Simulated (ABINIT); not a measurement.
## Beyond one shot: CsI (Pm-3m)

How far does self-consistency move the gap of CsI (Pm-3m)?

Main program and level: ABINIT 10.8.3; LDA and many-body steps on it, plane waves.

### 1. Starting point

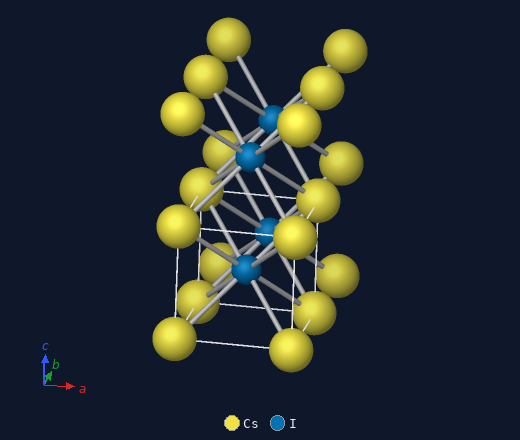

Start, viewed slightly off an axis; caesium yellow, iodine blue. 1×2×2 cells are drawn. Some periodic images of atoms are drawn too.

The cell and positions come from the Crystallography Open Database and are kept as given unless a step says otherwise. Spin-orbit coupling is left out unless a step names it.

### 2. Empty states on the mesh, 2×2×2 mesh, 77 bands

This step: ABINIT 10.8.3; DFT, LDA, plane waves, norm-conserving pseudopotentials.

The sums over transitions need many empty states on a uniform mesh; this step solves for them.

run.abi

```
acell 3*1.0 Angstrom
rprim 
  4.566700000000 0.000000000000 0.000000000000
  0.000000000000 4.566700000000 0.000000000000
  0.000000000000 0.000000000000 4.566700000000
ntypat 2
znucl 55 53
natom 2
typat 1 2
xred 
  0.000000000000 0.000000000000 0.000000000000
  0.500000000000 0.500000000000 0.500000000000
pp_dirpath "pseudos"
pseudos "Cs.upf, I.upf"
ecut 31
ngkpt 2 2 2
nshiftk 1
shiftk 0 0 0
kptopt 1
chksymbreak 0
iscf -2
irdden 1
istwfk *1
nband 77
nbdbuf 6
tolwfr 1e-09
nstep 60
prtvol 0
indata_prefix "in"
outdata_prefix "out"
tmpdata_prefix "tmp"
```

Run with:

```sh
> OMP_NUM_THREADS=1 mpirun -n 4 abinit run.abi > log
```

Numbers of over 12 decimals in the logs are rounded to 6 here.

The program printed:

```text
.Version 10.8.3 of ABINIT. v10.8.2 released Aug 2026.

 Symmetries : space group Pm -3 m (#221); Bravais cP (primitive cubic)
[... echo of the input left out ...]
== DATASET  1 ==================================================================
-   mpi_nproc: 4, omp_nthreads: 1 (-1 if OMP is not activated)

--- !DatasetInfo
iteration_state: {dtset: 1, }
dimensions: {natom: 2, nkpt: 4, mband: 77, nsppol: 1, nspinor: 1, nspden: 1, mpw: 5400, }
cutoff_energies: {ecut:  31.0, pawecutdg:  -1.0, }
[...]
1.21049    1.21049    1.23149    1.23149    1.23149    1.25719    1.25719    1.30761
   1.30761    1.30761    1.31971    1.31971    1.31971    1.32429    1.35061    1.43760
   1.43760    1.46820    1.46836    1.46849    1.48482
 prteigrs : prtvol=0 or 1, do not print more k-points.

== END DATASET(S) ==============================================================
================================================================================

 -outvars: echo values of variables after computation  --------
            nband          77
             nkpt           4
          spgroup         221
 [... the other variables as echoed above ...]

 Calculation completed.
```

It took 25 s on 4 MPI ranks of Arm Neoverse N1, shared host; peak memory 0.3 GiB; 1.7 min of CPU time.

Numbers from this step:

```
gap                                                           : 3.524 eV
k of the valence top                                          : 0.5, 0.5, 0
k of the conduction bottom                                    : 0, 0, 0
least direct gap                                              : 3.612 eV
k points computed                                             : 4
lowest point of the top converged band, above the valence top : 35.53 eV
```

On this mesh the gap is 3.524 eV.

The density comes from a self-consistent run that is not shown.

### 3. Screening, 2×2×2 mesh, 71 bands, screening to 106.1 eV

The RPA dielectric matrix is built and inverted for each q.

This step: RPA screening on LDA, plane waves, norm-conserving pseudopotentials.

run.abi, as its differences from that of step 2:

```diff
@@ -20,10 +20,11 @@
 chksymbreak 0
-iscf -2
-irdden 1
 istwfk *1
-nband 77
-nbdbuf 6
-tolwfr 1e-09
-nstep 60
-prtvol 0
+occopt 1
+irdwfk 1
+optdriver 3
+nband 71
+ecuteps 3.9
+inclvkb 2
+awtr 1
+symchi 1
 indata_prefix "in"
```

The program printed:

```text
.Version 10.8.3 of ABINIT. v10.8.2 released Aug 2026.

 Symmetries : space group Pm -3 m (#221); Bravais cP (primitive cubic)
[... echo of the input left out ...]
== DATASET  1 ==================================================================
-   mpi_nproc: 4, omp_nthreads: 1 (-1 if OMP is not activated)

--- !DatasetInfo
iteration_state: {dtset: 1, }
dimensions: {natom: 2, nkpt: 4, mband: 71, nsppol: 1, nspinor: 1, nspden: 1, mpw: 5400, }
cutoff_energies: {ecut:  31.0, pawecutdg:  -1.0, }
electrons: {nelect:   1.60000000E+01, charge:   0.00000000E+00, occopt:   1.00000000E+00, tsmear:   1.00000000E-02, }

 SCREENING: Calculation of the susceptibility and dielectric matrices

 Based on a program developped by R.W. Godby, V. Olevano, G. Onida, and L. Reining.
 Incorporated in ABINIT by V. Olevano, G.-M. Rignanese, and M. Torrent.
.Using double precision arithmetic ; gwpc =  8

[... cell and pseudopotentials left out ...]
--------------------------------------------------------------------------------

 ==== K-mesh for the wavefunctions ====
 Number of points in the irreducible wedge :     4
[... list of points left out ...]
 Together with 48 symmetry operations and time-reversal symmetry
 yields     8 points in the full Brillouin Zone.

 ==== Q-mesh for the screening function ====
 Number of points in the irreducible wedge :     4
[... list of points left out ...]
 Together with 48 symmetry operations and time-reversal symmetry
 yields     8 points in the full Brillouin Zone.

 setmesh: FFT mesh size selected  =    30x   30x   30
          total number of points  =        27000

 vcoul_init : cutoff-mode = AUXILIARY_FUNCTION
 q-points for optical limit:   1
     1)      0.000010    0.000020    0.000030

- screening: taking advantage of time-reversal symmetry
- Maximum band index for partially occupied states nbvw = 8
- Remaining bands to be divided among processors   nbcw = 63
- Number of bands treated by each node ~15

 Number of electrons calculated from density =   16.0000; Expected =   16.0000
 average of density, n =  0.024895
 r_s =    2.1245
 omega_plasma =   15.2200 [eV]

 calculating chi0 at frequencies [eV] :
  1    0.000000E+00    0.000000E+00
  2    0.000000E+00    1.521996E+01

--------------------------------------------------------------------------------
  q-point number  1        q = ( 0.000000, 0.000000, 0.000000) [r.l.u.]
--------------------------------------------------------------------------------
[... chi0 elements left out ...]
 For q-point:  0.000010 0.000020 0.000030
  dielectric constant =   4.3845
  dielectric constant without local fields =   5.2101

  Average fulfillment of the sum rule on Im[epsilon] for q-point    1 :     77.37  [%]
[... wings left out ...]
  q-point number  2        q = ( 0.500000, 0.000000, 0.000000) [r.l.u.]
--------------------------------------------------------------------------------
[... chi0 elements left out ...]
  Average fulfillment of the sum rule on Im[epsilon] for q-point    2 :     89.28  [%]

 [... 2 further q-points ...]
```

Elapsed: 8 s, on 4 MPI ranks; peak memory 0.6 GiB; 32 s of CPU time.

Numbers from this step:

```yaml
eps_infinity_with_local_fields_on_this_mesh_along_the_program_s_q_direction: 4.385
the_same_without_local_fields: 5.210
plasma_frequency: 15.22 eV
plane_waves_in_the_screening_matrix: 251
```

Local fields lower ε∞ by 16 %. On a Γ-centred mesh this coarse the value itself is usually too large, while a short band sum pulls it down.

### 4. G0W0

The self-energy is evaluated for the states that the input lists, and the levels follow from it, in one-shot runs by the linearised quasiparticle equation.

This step: G0W0 on LDA, plane waves, norm-conserving pseudopotentials.

run.abi, as its differences from that of step 3:

```diff
@@ -23,8 +23,17 @@
 irdwfk 1
-optdriver 3
+optdriver 4
 nband 71
+gwcalctyp 0
+ecutsigx 31
+symsigma 1
+nkptgw 2
+kptgw 
+  0.5000000000 0.5000000000 0.0000000000
+  0.0000000000 0.0000000000 0.0000000000
+bdgw 
+  6 10
+  6 11
 ecuteps 3.9
-inclvkb 2
-awtr 1
-symchi 1
+irdscr 1
+ppmodel 1
 indata_prefix "in"
```

The program printed:

```text
.Version 10.8.3 of ABINIT. v10.8.2 released Aug 2026.

 Symmetries : space group Pm -3 m (#221); Bravais cP (primitive cubic)
[... echo of the input left out ...]
== DATASET  1 ==================================================================
-   mpi_nproc: 4, omp_nthreads: 1 (-1 if OMP is not activated)

--- !DatasetInfo
iteration_state: {dtset: 1, }
dimensions: {natom: 2, nkpt: 4, mband: 71, nsppol: 1, nspinor: 1, nspden: 1, mpw: 5400, }
cutoff_energies: {ecut:  31.0, pawecutdg:  -1.0, }
electrons: {nelect:   1.60000000E+01, charge:   0.00000000E+00, occopt:   1.00000000E+00, tsmear:   1.00000000E-02, }

 SIGMA: Calculation of the GW corrections

 Based on a program developped by R.W. Godby, V. Olevano, G. Onida, and L. Reining.
 Incorporated in ABINIT by V. Olevano, G.-M. Rignanese, and M. Torrent.
.Using double precision arithmetic ; gwpc =  8

[... cell and pseudopotentials left out ...]
--------------------------------------------------------------------------------

 ==== K-mesh for the wavefunctions ====
 Number of points in the irreducible wedge :     4
[... list of points left out ...]
 Together with 48 symmetry operations and time-reversal symmetry
 yields     8 points in the full Brillouin Zone.

 ==== Q-mesh for screening function ====
 Number of points in the irreducible wedge :     4
[... list of points left out ...]
 Together with 48 symmetry operations and time-reversal symmetry
 yields     8 points in the full Brillouin Zone.

 vcoul_init : cutoff-mode = AUXILIARY_FUNCTION
 q-points for optical limit:   1
     1)      0.000010    0.000020    0.000030
 setmesh: FFT mesh size selected  =    45x   45x   45
          total number of points  =        91125

 Number of electrons calculated from density =   16.0000; Expected =   16.0000
 average of density, n =  0.024895
 r_s =    2.1245
 omega_plasma =   15.2200 [eV]

 === KS Band Gaps ===
  >>>> For spin  1
   Minimum direct gap =   3.6119 [eV], located at k-point      :   0.0000  0.0000  0.0000
   Fundamental gap    =   3.5238 [eV], Top of valence bands at :   0.5000  0.5000  0.0000
                                       Bottom of conduction at :   0.0000  0.0000  0.0000
 SIGMA fundamental parameters:
 PLASMON POLE MODEL  1
 number of plane-waves for SigmaX                 5257
 number of plane-waves for SigmaC and W            251
 number of plane-waves for wavefunctions          5257
 number of bands                                    71
 number of independent spin polarizations            1
 number of spinorial components                      1
 number of k-points in IBZ                           4
 number of q-points in IBZ                           4
 number of symmetry operations                      48
 number of k-points in BZ                            8
 number of q-points in BZ                            8
 number of frequencies for dSigma/dE                 9
 frequency step for dSigma/dE [eV]                0.25
 number of omega for Sigma on real axis              0
 max omega for Sigma on real axis  [eV]           0.00
 zcut for avoiding poles [eV]                     0.10

 EPSILON^-1 parameters (SCR file):
 dimension of the eps^-1 matrix on file            251
 dimension of the eps^-1 matrix used               251
 number of plane-waves for wavefunctions          5257
 number of bands                                    71
 number of q-points in IBZ                           4
 number of frequencies                               2
 number of real frequencies                          1
 number of imag frequencies                          1

 matrix elements of self-energy operator (all in [eV])

 Perturbative Calculation

--- !SelfEnergy_ee
iteration_state: {dtset: 1, }
kpoint     : [   0.500,    0.500,    0.000, ]
spin       : 1
KS_gap     :    4.002
QP_gap     :    5.735
Delta_QP_KS:    1.733
data: !SigmaeeData |
     Band     E0 <VxcDFT>   SigX SigC(E0)      Z dSigC/dE  Sig(E)    E-E0       E
        6   0.350 -10.663 -13.698   1.980   0.799  -0.252 -11.505  -0.842  -0.492
        7   0.350 -10.663 -13.698   1.980   0.799  -0.252 -11.505  -0.842  -0.492
        8   1.222 -11.107 -14.121   2.043   0.799  -0.251 -11.883  -0.776   0.446
        9   5.224  -7.252  -2.994  -3.107   0.831  -0.203  -6.295   0.957   6.181
       10   5.954  -7.778  -3.378  -3.101   0.832  -0.202  -6.698   1.080   7.035

--- !SelfEnergy_ee
iteration_state: {dtset: 1, }
kpoint     : [   0.000,    0.000,    0.000, ]
spin       : 1
KS_gap     :    3.612
QP_gap     :    5.415
Delta_QP_KS:    1.803
data: !SigmaeeData |
     Band     E0 <VxcDFT>   SigX SigC(E0)      Z dSigC/dE  Sig(E)    E-E0       E
        6   1.133 -11.097 -14.092   2.019   0.799  -0.251 -11.877  -0.780   0.354
        7   1.133 -11.097 -14.092   2.019   0.799  -0.251 -11.877  -0.780   0.354
        8   1.133 -11.097 -14.092   2.019   0.799  -0.251 -11.877  -0.780   0.354
        9   4.745  -7.332  -2.931  -3.176   0.835  -0.197  -6.309   1.024   5.769
       10   5.209  -7.250  -3.012  -3.083   0.830  -0.204  -6.291   0.959   6.168
       11   5.209  -7.250  -3.012  -3.083   0.830  -0.204  -6.291   0.959   6.168

== END DATASET(S) ==============================================================
================================================================================

 -outvars: echo values of variables after computation  --------
           etotal      0.0000000000E+00
            nband          71
             nkpt           4
          spgroup         221
 [... the other variables as echoed above ...]

 Calculation completed.
```

It took 9.7 s on 4 MPI ranks; peak memory 0.6 GiB; 39 s of CPU time.

This step gave:

| Property | Result |
| --- | --- |
| G0W0 gap on the points computed | 5.323 eV |
| starting gap on the mesh | 3.524 eV |
| k of the valence top | 0.5, 0.5, 0 |
| k of the conduction bottom | 0, 0, 0 |
| Z at the valence top | 0.799 |
| Z at the conduction bottom | 0.835 |
| least direct G0W0 gap on the computed points | 5.415 eV |

The gap on the mesh goes from 3.52 eV to 5.32 eV, a correction of +1.80 eV.

### 5. evGW0, cycle 1

This step: evGW0 on LDA, plane waves, norm-conserving pseudopotentials.

run.abi, as its differences from that of step 4:

```diff
@@ -25,12 +25,16 @@
 nband 71
-gwcalctyp 0
+gwcalctyp 10
 ecutsigx 31
 symsigma 1
-nkptgw 2
+nkptgw 4
 kptgw 
+  0.0000000000 0.0000000000 0.0000000000
+  0.5000000000 0.0000000000 0.0000000000
   0.5000000000 0.5000000000 0.0000000000
-  0.0000000000 0.0000000000 0.0000000000
+  0.5000000000 0.5000000000 0.5000000000
 bdgw 
-  6 10
-  6 11
+  1 14
+  1 14
+  1 14
+  1 14
 ecuteps 3.9
```

The program printed:

```text
.Version 10.8.3 of ABINIT. v10.8.2 released Aug 2026.

 Symmetries : space group Pm -3 m (#221); Bravais cP (primitive cubic)
[... echo of the input left out ...]
== DATASET  1 ==================================================================
-   mpi_nproc: 4, omp_nthreads: 1 (-1 if OMP is not activated)

--- !DatasetInfo
iteration_state: {dtset: 1, }
dimensions: {natom: 2, nkpt: 4, mband: 71, nsppol: 1, nspinor: 1, nspden: 1, mpw: 5400, }
cutoff_energies: {ecut:  31.0, pawecutdg:  -1.0, }
electrons: {nelect:   1.60000000E+01, charge:   0.00000000E+00, occopt:   1.00000000E+00, tsmear:   1.00000000E-02, }

 SIGMA: Calculation of the GW corrections

 Based on a program developped by R.W. Godby, V. Olevano, G. Onida, and L. Reining.
 Incorporated in ABINIT by V. Olevano, G.-M. Rignanese, and M. Torrent.
.Using double precision arithmetic ; gwpc =  8

[... cell and pseudopotentials left out ...]
--------------------------------------------------------------------------------

 ==== K-mesh for the wavefunctions ====
 Number of points in the irreducible wedge :     4
[... list of points left out ...]
 Together with 48 symmetry operations and time-reversal symmetry
 yields     8 points in the full Brillouin Zone.

 ==== Q-mesh for screening function ====
 Number of points in the irreducible wedge :     4
[... list of points left out ...]
 Together with 48 symmetry operations and time-reversal symmetry
 yields     8 points in the full Brillouin Zone.

 vcoul_init : cutoff-mode = AUXILIARY_FUNCTION
 q-points for optical limit:   1
     1)      0.000010    0.000020    0.000030
 setmesh: FFT mesh size selected  =    45x   45x   45
          total number of points  =        91125

 Number of electrons calculated from density =   16.0000; Expected =   16.0000
[...]
kpoint     : [   0.500,    0.500,    0.000, ]
spin       : 1
KS_gap     :    4.002
QP_gap     :    5.735
Delta_QP_KS:    1.733
data: !SigmaeeData |
     Band     E_DFT   <VxcDFT>   E(N-1)  <Hhartree>   SigX  SigC[E(N-1)]    Z     dSigC/dE  Sig[E(N)]  DeltaE  E(N)_pert E(N)_diago
[...]
--- !SelfEnergy_ee
iteration_state: {dtset: 1, }
kpoint     : [   0.500,    0.500,    0.500, ]
spin       : 1
KS_gap     :    8.305
QP_gap     :   10.194
Delta_QP_KS:    1.890
data: !SigmaeeData |
     Band     E_DFT   <VxcDFT>   E(N-1)  <Hhartree>   SigX  SigC[E(N-1)]    Z     dSigC/dE  Sig[E(N)]  DeltaE  E(N)_pert E(N)_diago
[...]
13     8.968    -9.761     8.968    18.729    -4.815    -3.324     0.811    -0.234    -8.446     1.316    10.284    10.591
       14     8.968    -9.761     8.968    18.729    -4.815    -3.324     0.811    -0.234    -8.446     1.316    10.284    10.591

 New Fermi energy :        1.143243E-01 Ha ,    3.110924E+00 eV
 New Exchange energy :    -4.882145E+00 Ha ,   -1.328499E+02 eV

 === QP Band Gaps ===
  >>>> For spin  1
   Minimum direct gap =   5.8131 [eV], located at k-point      :   0.0000  0.0000  0.0000
   Fundamental gap    =   5.7206 [eV], Top of valence bands at :   0.5000  0.5000  0.0000
                                       Bottom of conduction at :   0.0000  0.0000  0.0000

 writing QP data on file : out_QPS

 Convergence of QP corrections
 >>>>> For spin  1 <<<<<
.  kptgw no:  1; Maximum DeltaE = (   1.349   0.005) for band index: 13
.  kptgw no:  2; Maximum DeltaE = (   1.305   0.000) for band index: 14
.  kptgw no:  3; Maximum DeltaE = (  -1.415  -0.081) for band index:  4
.  kptgw no:  4; Maximum DeltaE = (   1.170   0.653) for band index:  1

== END DATASET(S) ==============================================================
================================================================================

 -outvars: echo values of variables after computation  --------
           etotal      0.0000000000E+00
            nband          71
             nkpt           4
          spgroup         221
 [... the other variables as echoed above ...]

 Calculation completed.
```

Elapsed: 34 s, on 4 MPI ranks; peak memory 0.96 GiB.

This step gave:

```
quasiparticle gap on the mesh                         : 5.72 eV
gap of the density functional on the mesh             : 3.524 eV
k of the valence top                                  : 0.5, 0.5, 0
k of the conduction bottom                            : 0, 0, 0
Z at the valence top                                  : 0.799
Z at the conduction bottom                            : 0.835
least direct quasiparticle gap on the computed points : 5.813 eV
```

Against G0W0 in ABINIT (2×2×2 mesh, 71 bands, screening to 106.1 eV, Godby-Needs plasmon pole), the gap moves by +0.397 eV. This first cycle still uses the starting levels; it takes the full correction, at all points of the mesh, and its linearised value is 5.323 eV.

### 6. evGW0, cycle 2

The corrected levels of the last cycle go back in.

run.abi, as its differences from that of step 5:

```diff
@@ -42,2 +42,3 @@
 ppmodel 1
+irdqps 1
 indata_prefix "in"
```

The program printed:

```text
.Version 10.8.3 of ABINIT. v10.8.2 released Aug 2026.

 Symmetries : space group Pm -3 m (#221); Bravais cP (primitive cubic)
[... echo of the input left out ...]
== DATASET  1 ==================================================================
-   mpi_nproc: 4, omp_nthreads: 1 (-1 if OMP is not activated)

--- !DatasetInfo
iteration_state: {dtset: 1, }
dimensions: {natom: 2, nkpt: 4, mband: 71, nsppol: 1, nspinor: 1, nspden: 1, mpw: 5400, }
cutoff_energies: {ecut:  31.0, pawecutdg:  -1.0, }
[...]
.  kptgw no:  2; Maximum DeltaE = (  -1.114   0.037) for band index:  1
.  kptgw no:  3; Maximum DeltaE = (  -0.982   0.108) for band index:  1
.  kptgw no:  4; Maximum DeltaE = (  -1.260  -0.107) for band index:  1

== END DATASET(S) ==============================================================
================================================================================

 -outvars: echo values of variables after computation  --------
           etotal      0.0000000000E+00
            nband          71
             nkpt           4
          spgroup         221
 [... the other variables as echoed above ...]

 Calculation completed.
```

It took 34 s on 4 MPI ranks; peak memory 0.96 GiB.

Numbers from this step:

* quasiparticle gap on the mesh: 5.61 eV
* gap of the density functional on the mesh: 3.524 eV
* k of the valence top: 0.5, 0.5, 0
* k of the conduction bottom: 0, 0, 0
* least direct quasiparticle gap on the computed points: 5.701 eV

Against the cycle before, the gap moves by −0.110 eV.

[end of part 1 of 3]

[Paths, hosts, dates, memory and timing lines, banners, echoed tables and standing remarks are left out of the program output.]

[Logs are printed without paths, hosts, clocks, repeated set-up lines and the standing remarks that a program may print on its own settings, such as how far it seeks lower states.]

[Runs of the session that timed out or met a known fault of the program may be left out.]

[Hosts, paths, dates, database ids (printed as entryN), source tags and the programs' standing remarks are cut or masked in the printed files.]

[G0W0 gaps are taken among the corrected bands and points alone; a level outside them can change the order at an edge.]

[Where the unnamed code stands beside ABINIT at settings called matched, ABINIT's density can come from a denser mesh and the files from another edition; pairs whose starting gaps differed by over 0.03 eV were left out, so agreement reads better than it is.]
